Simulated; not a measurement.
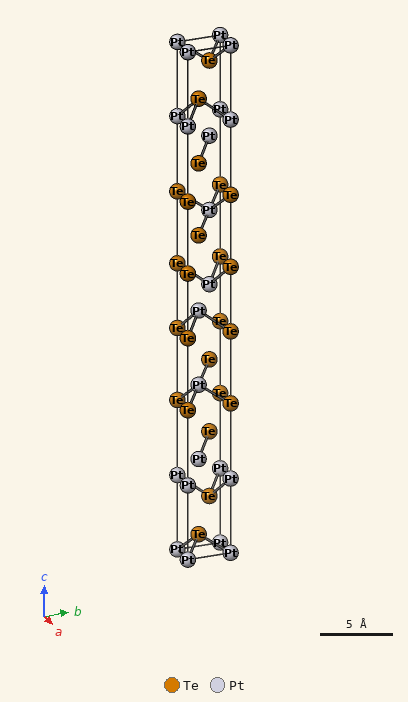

**Figure 1.** The input geometry (ball-and-stick view of the cell 3 times as large as that of the calculation, set on its symmetry axes, seen slightly off an axis).

## Single-point calculation of Pt₃Te₄

The run: single-point calculation of Pt₃Te₄ (7 atoms in the cell). Method and program: DFT PBEsol, scalar-relativistic, plane waves, PAW, PAW set soft_1, no spin polarisation.

The structure derives from an entry of the Crystallography Open Database. Figures and captions count atoms from 1; the log counts them from 0 in places.

**Output**
```
Warning: [file] the record states the generating functional pbe (its physics header spells it `PBE`), which answers neither for hamiltonian.xc's functional nor for the pbesol family's — results may be inconsistent (PPs are generated against a specific XC)
Warning: [file] the record states the generating functional pbe (its physics header spells it `PBE`), which answers neither for hamiltonian.xc's functional nor for the pbesol family's — results may be inconsistent (PPs are generated against a specific XC)
basis.fft_grid_basis auto: the FFT boxes are laid along the combinations [[1, -1, 0], [0, 1, 0], [0, -1, 1]] of the cell's own vectors, 3.943, 12.253 and 3.943 Å long. The dense box has 27×90×27 points. Along the cell's own vectors, as sized, it would have 90×90×90, 11.11 times as many. Of the 12 symmetry operations that the crystal satisfies within crystal.symmetry.tolerance (time reversal apart; of a slab, those that keep its plane) the dense box along the cell's own vectors carries 12, and the one as laid loses 8 of those. basis.fft_grid_basis: typed keeps the cell's own vectors: state it where this run's energies or levels are differenced outside the engine with another run's, or held beside a run that keeps those vectors. Those combinations have planes normal to reciprocal vector 3, as the cell's own vectors have. Each planar average written beside output.write_density, output.write_potential has a row for each plane of the box: 27. The volumetric files lie along those combinations, not along the cell's own vectors: a cube or XSF file states them, and fields.json those of NumPy files.
Engine: dft, aarch64-unknown-linux-gnu
Pseudopotentials: kind: paw
Pseudopotential: Te, paw, valence charge 16, recommended cutoff 420 eV (normal), [file]
Pseudopotential: Pt, paw, valence charge 18, recommended cutoff 420 eV (normal), [file]
Functional definition: PBEsol
  exchange = pbesol_x
  correlation = pbesol_c
Crystal: 7 atoms, lattice volume = 162.143 Å³
Basis set: ecut = 420 eV, 3215 PW (Γ), FFT grids on a1−a2, a2, −a2+a3, exchange–correlation on 54×180×54 points (8 copies of the dense FFT grid, shifted against one another)
Bands: 71, of which v1, the nominal top of the filled ones, is band 59 counted from 1 (58 counted from 0)
Symmetry: 12 space group operations
Space group: R-3m (ITA 166), of the structure as read, at distance tolerance 5.5e-5 Å
k-points: 189 of 1728
Non-local potential: Te, projectors of the file, l = 0: 2, l = 1: 2, l = 2: 2, l = 3: 1
Non-local potential: Pt, projectors of the file, l = 0: 3, l = 1: 2, l = 2: 2, l = 3: 1
PAW form: soft (Blöchl's): semilocal exchange-correlation on the pseudo side does not see the compensation charge
PAW frozen core: Te, regenerated for the run's functional, and the local potential with it (the file was generated under x = pbe(κ = 0.804, μ = 0.2195149727645171), c = pbe(β = 0.06672455060314922))
PAW frozen core: Pt, regenerated for the run's functional, and the local potential with it (the file was generated under x = pbe(κ = 0.804, μ = 0.2195149727645171), c = pbe(β = 0.06672455060314922))
PAW one-centre angular grid: Te, 590 points (default); XC on 64 Gauss nodes
PAW one-centre angular grid: Pt, 590 points (default); XC on 64 Gauss nodes
Initial density: superposition of atomic densities (chi_scale 0.1, normalization cell, long waves kept (reshape's long-wave potential 0.48 eV rms))
Initial wavefunctions: pseudopotential atomic-orbital guess
Functional: x = pbesol(κ = 0.804, μ = 0.12345679012345678), c = pbesol(β = 0.046)
SCF iter   1: F=—  HF=-64767.446160 eV  |F-HF|=—  |Δ(HF+E_count)|=         —  Δρ=8.42e-2  dr2=2.69e1  ethr=3.10e-3  ⟨swp⟩=8.3  Hψ=56297  notcnv=0  defer=36
preconditioner: auto → Kerker (q_TF=auto, 2.588 Å⁻¹)  [metal: Δε(μ)=0.007 eV  Ē_g=8.244 eV  σ=0.150 eV  W_gap=0.03  n_scr=50 (ndim 8)  ℏωp=21.4 eV  f_vac=0.001  D(μ)=5.08/eV (n_scr^D=44)]
SCF iter   2: F=—  HF=-64765.258266 eV  |F-HF|=—  |Δ(HF+E_count)|=    2.19e0  Δρ=4.20e-2  dr2=8.78e0  ethr=3.10e-3  ⟨swp⟩=2.2  Hψ=19876  notcnv=0  defer=919
SCF iter   3: F=—  HF=-64764.503287 eV  |F-HF|=—  |Δ(HF+E_count)|=   7.55e-1  Δρ=6.88e-3  dr2=8.97e-1  ethr=3.10e-3  ⟨swp⟩=2.0  Hψ=17344  notcnv=0  defer=919
SCF iter   4: F=—  HF=-64764.456001 eV  |F-HF|=—  |Δ(HF+E_count)|=   4.73e-2  Δρ=1.96e-3  dr2=6.98e-2  ethr=7.60e-4  ⟨swp⟩=1.0  Hψ=15500  notcnv=0  defer=918
SCF iter   5: F=—  HF=-64764.451613 eV  |F-HF|=—  |Δ(HF+E_count)|=   4.39e-3  Δρ=8.23e-4  dr2=1.87e-2  ethr=5.92e-5  ⟨swp⟩=1.0  Hψ=12346  notcnv=0  defer=918
SCF iter   6: F=—  HF=-64764.450271 eV  |F-HF|=—  |Δ(HF+E_count)|=   1.34e-3  Δρ=3.30e-4  dr2=9.31e-4  ethr=1.59e-5  ⟨swp⟩=1.3  Hψ=12411  notcnv=0  defer=918
SCF iter   7: F=—  HF=-64764.450201 eV  |F-HF|=—  |Δ(HF+E_count)|=   6.99e-5  Δρ=1.25e-4  dr2=3.65e-5  ethr=7.89e-7  ⟨swp⟩=2.7  Hψ=20612  notcnv=0  defer=918
SCF iter   8: F=—  HF=-64764.450207 eV  |F-HF|=—  |Δ(HF+E_count)|=   6.41e-6  Δρ=3.71e-5  dr2=3.73e-6  ethr=3.09e-8  ⟨swp⟩=2.3  Hψ=21162  notcnv=0  defer=918
SCF iter   9: F=—  HF=-64764.450208 eV  |F-HF|=—  |Δ(HF+E_count)|=   2.83e-7  Δρ=1.16e-5  dr2=3.37e-7  ethr=3.16e-9  ⟨swp⟩=2.4  Hψ=19963  notcnv=0  defer=918
SCF iter  10: F=-64764.450208 eV  HF=-64764.450208 eV  |F-HF|=6.52e-9  |Δ(HF+E_count)|=   2.09e-8  Δρ=3.42e-6  dr2=3.16e-8  ethr=8.47e-11  ⟨swp⟩=17.2  Hψ=102918  notcnv=0
SCF 1 converged in 10 iterations: F = -64764.450208 eV  dr2 = 3.16e-8
  greatest PAW one-centre occupation: 1.000 electrons in one spin orbital (limit 2), on the Pt atom at site 4 (counted from 0), in its partial waves of l = 0
```

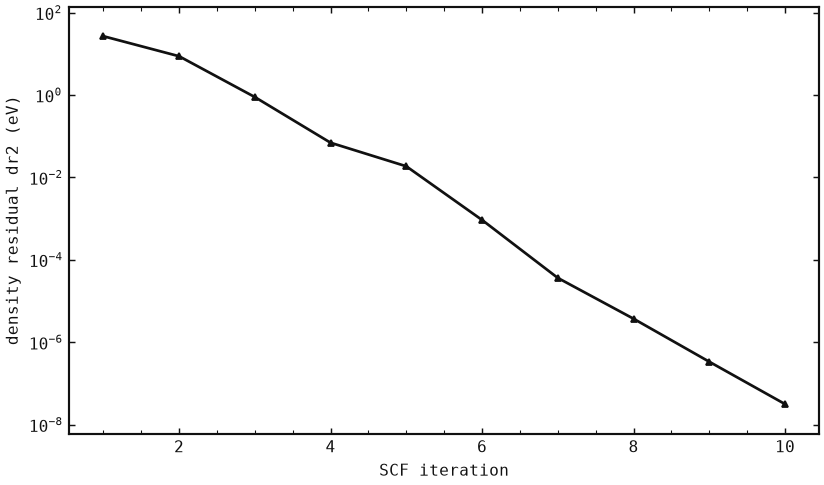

**Figure 2.** Convergence of the self-consistent field: density residual dr2 against the SCF iteration. The residual falls at every step.

```
SCF converged after 10 iterations
Free energy (F): -64764.450208 eV
Harris-Foulkes:  -64764.450208 eV  (|F-HF|=6.52e-9)
Internal energy: -64764.416217 eV  (E = F + TS)
E sigma→0 (E₀):  -64764.433212 eV
Entropy (-TS):   -0.033991 eV (-4.856 meV/atom)
Fermi energy:    14.111126 eV
--- Per-component energies (eV) ---
  E_band       = -1607.860744
  E_kinetic    = 2481.890742
  E_local      = -12061.026358  (includes V_loc(G=0)·N_el)
  E_nonlocal   = 890.614996
  E_hartree    = 5420.972871
  E_xc         = -1180.908976
  E_vxc        = -1222.585048  (∫ρ·V_xc dr)
  E_paw        = -46408.268811  (= ΣΔE_a)
  E_vpaw       = -2538.701092  (= ΣTr[D̂ρ^β])
  E_aug_tail   = 0.003692  (compensation charges beyond the density's cutoff)
  E_ewald      = -13910.054713
  E_core_change = 2.360339  (= ΣΔE_core)
  E_smearing   = -0.033991  (= −TS)
  E_closure    = 0.000000  (closes the sum)
  Σ components = -64764.450208   (vs F -64764.450208, Δ=0.00e0)
--- Forces (eV/Å), atoms counted from 1 ---
  atom   1  Te     0.00000000     0.00000000     2.16539057
  atom   2  Te     0.00000000    -0.00000000    -2.16539057
  atom   3  Te     0.00000000     0.00000000     0.14545802
  atom   4  Te     0.00000000    -0.00000000    -0.14545802
  atom   5  Pt     0.00000000     0.00000000     0.00000000
  atom   6  Pt     0.00000000    -0.00000000    -0.80588495
  atom   7  Pt     0.00000000     0.00000000     0.80588495
  max |Σ_I F_I| component: 1.11e-15 eV/Å
--- Stress (GPa, compression-positive) ---
       -2.939685       0.000000       0.000000
        0.000000      -2.939685      -0.000000
        0.000000      -0.000000      -5.702266
  P = ⅓ Tr σ = -3.8605 GPa (-38.605 kbar)
--- Band table (eV; the first three rows and the last of 189) ---
  k-point 0: bands = ["-84.9409", "-83.9668", "-83.9441", "-39.0848", "-39.0848", "-39.0444", "-38.1393", "-38.1393", "-38.0872", "-38.0024", "-38.0024", "-37.9802", "-23.2852", "-23.2852", "-23.2813", "-23.2808", "-23.2770", "-23.2770", "-23.2657", "-23.2657", "-23.2614", "-23.2614", "-23.0722", "-23.0722", "-23.0722", "-23.0722", "-23.0657", "-23.0657", "-23.0657", "-23.0657", "-23.0649", "-23.0647", "0.1229", "1.1134", "1.9941", "3.3086", "7.2690", "8.5948", "8.5948", "9.5216", "9.5216", "9.5702", "9.5897", "10.3494", "10.3494", "10.4403", "10.4403", "11.7529", "11.7529", "11.8013", "11.9592", "12.8032", "12.8158", "12.8158", "13.3984", "13.3984", "14.3786", "14.3786", "15.1656", "15.6620", "15.8333", "15.8333", "16.2058", "16.2058", "17.4940", "19.2966", "19.2983", "20.1007", "20.1007", "20.1930", "21.1677"]
  k-point 1: bands = ["-84.9409", "-83.9665", "-83.9444", "-39.0851", "-39.0849", "-39.0443", "-38.1405", "-38.1404", "-38.0902", "-38.0014", "-37.9996", "-37.9793", "-23.2851", "-23.2849", "-23.2813", "-23.2807", "-23.2774", "-23.2771", "-23.2654", "-23.2653", "-23.2615", "-23.2612", "-23.0723", "-23.0722", "-23.0720", "-23.0720", "-23.0658", "-23.0658", "-23.0656", "-23.0656", "-23.0647", "-23.0645", "0.2022", "1.1666", "2.0592", "3.3008", "7.3666", "8.4938", "8.6306", "9.4336", "9.5302", "9.5496", "9.7908", "10.2865", "10.3610", "10.3826", "10.4408", "11.4008", "11.6535", "11.8394", "11.9194", "12.7483", "12.8147", "12.8246", "13.2616", "13.2934", "13.8300", "14.5297", "14.8324", "15.3553", "15.6616", "16.0578", "16.2785", "16.5124", "17.9795", "19.0527", "19.5958", "19.8571", "20.1123", "20.7207", "20.9621"]
  k-point 2: bands = ["-84.9409", "-83.9655", "-83.9454", "-39.0860", "-39.0851", "-39.0443", "-38.1436", "-38.1435", "-38.0977", "-37.9988", "-37.9929", "-37.9766", "-23.2848", "-23.2840", "-23.2815", "-23.2803", "-23.2781", "-23.2774", "-23.2648", "-23.2642", "-23.2617", "-23.2604", "-23.0724", "-23.0724", "-23.0714", "-23.0713", "-23.0661", "-23.0661", "-23.0654", "-23.0654", "-23.0642", "-23.0639", "0.4345", "1.3220", "2.2394", "3.2760", "7.6325", "8.3072", "8.7250", "9.2319", "9.5605", "9.6075", "9.9275", "10.0160", "10.2766", "10.2911", "10.6584", "11.0585", "11.2309", "11.4260", "11.9695", "12.6126", "12.7371", "12.7417", "13.0212", "13.1421", "13.2859", "14.0301", "14.7133", "14.8470", "15.4293", "15.7831", "16.6197", "17.0523", "18.1170", "18.9509", "19.9324", "20.0750", "20.2165", "20.3632", "20.7332"]
  k-point 188: bands = ["-84.9409", "-83.9668", "-83.9441", "-39.0848", "-39.0848", "-39.0444", "-38.1393", "-38.1393", "-38.0872", "-38.0024", "-38.0024", "-37.9802", "-23.2852", "-23.2852", "-23.2813", "-23.2808", "-23.2770", "-23.2770", "-23.2657", "-23.2657", "-23.2614", "-23.2614", "-23.0722", "-23.0722", "-23.0722", "-23.0722", "-23.0657", "-23.0657", "-23.0657", "-23.0657", "-23.0649", "-23.0647", "0.1440", "0.9961", "2.2697", "3.0611", "7.9446", "8.3137", "8.5951", "8.5951", "9.5195", "9.5195", "10.0892", "10.3509", "10.3509", "10.4413", "10.4413", "11.5588", "11.7668", "11.7668", "12.6644", "12.7868", "12.7868", "13.1954", "13.3295", "13.3295", "13.7729", "14.8360", "14.8360", "15.1012", "15.1012", "16.4508", "16.6257", "16.6257", "17.6841", "18.6218", "19.9478", "19.9478", "20.1019", "20.1193", "21.1714"]
```

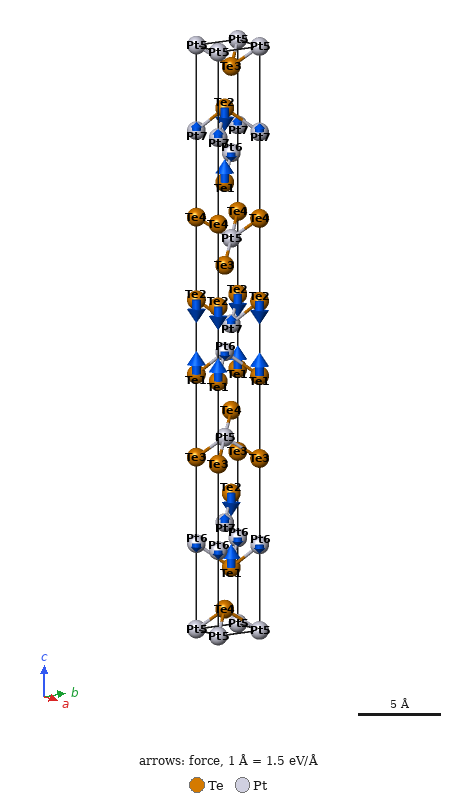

**Figure 3.** Forces on the atoms as blue arrows (ball-and-stick view of the cell 3 times as large as that of the calculation, set on its symmetry axes, seen slightly off an axis; atoms are numbered from 1 in the order of the input); the smallest are left out. The largest act on Te1, Te2 (2.17 eV/Å); Pt6, Pt7 (0.81 eV/Å). The geometry is not a stationary point of this energy.

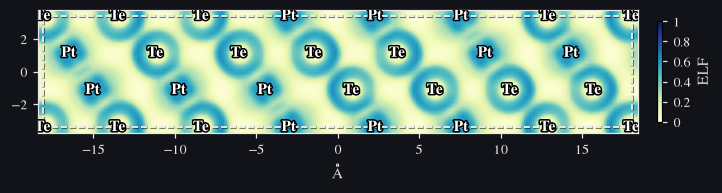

**Figure 4.** Electron localisation function on the (110) plane of the conventional cell. Atoms in the plane: Te and Pt. Te–Pt (2.67 Å): the ELF is about 0.50 at the midpoint. Te–Pt (2.76 Å): the ELF peaks at about 0.55 in the valence shell of Te, 1.2 Å from its nucleus, and drops to about 0.25 between the two atoms. The strong features right at Pt lie inside the PAW spheres (semicore, d or f shells) and say nothing about bonding. In a PAW calculation such maps are meaningful between the atoms, not at the nuclei.

The run was set up as follows.

**Input**
```yaml
crystal:
  lattice:
    - [1.971727293, 1.1383772834, 12.0396297478]
    - [-1.971727293, 1.1383772834, 12.0396297478]
    - [0.0, -2.2767545667, 12.0396297478]
  atoms:
    - { symbol: Te, position: [0.4363140327, 0.4363140327, 0.4363140327] }
    - { symbol: Te, position: [0.5636859673, 0.5636859673, 0.5636859673] }
    - { symbol: Te, position: [0.2944770696, 0.2944770696, 0.2944770696] }
    - { symbol: Te, position: [0.7055229304, 0.7055229304, 0.7055229304] }
    - { symbol: Pt, position: [0.0, 0.0, 0.0] }
    - { symbol: Pt, position: [0.1463095062, 0.1463095062, 0.1463095062] }
    - { symbol: Pt, position: [0.8536904938, 0.8536904938, 0.8536904938] }
basis:
  ecutwfc: 420
kpoints:
  mp_grid: { grid: [12, 12, 12] }
hamiltonian:
  xc: pbesol
  pseudopotentials: { kind: paw, paw: { folder: soft_1 } }
scf:
  occupations: { method: gaussian, width: 0.15 }
output:
  forces: true
  stress: true
  eigenvalues: true
  write_density: true
  write_potential: true
  elf: true
  volumetric_format: npy
```

Run as:
```bash
dft run input.yaml --threads 4 --pin off --max-ram 8192MiB --backend cpu --events-out ev --progress --plain --runs-dir out
```

**Key numbers**

- outcome: converged
- space group (tolerance 0.01 Å): R-3m (166)
- electrons treated: 118
- free energy: −64764.4502 eV
- Fermi energy: 14.111 eV
- gap on the k-point mesh: none (metallic)
- pressure: −3.86 GPa
- largest force (length of the vector): 2.165 eV/Å
- hardware: 4 threads of Arm Neoverse N1, 98 GiB of memory available, shared host
- wall time: 89 s (CPU time 5.8 min)
- peak memory: 1.5 GiB

**Notes**

The program warns: the PAW datasets were made with another functional. Spin–orbit coupling is left out, which matters for Pt.
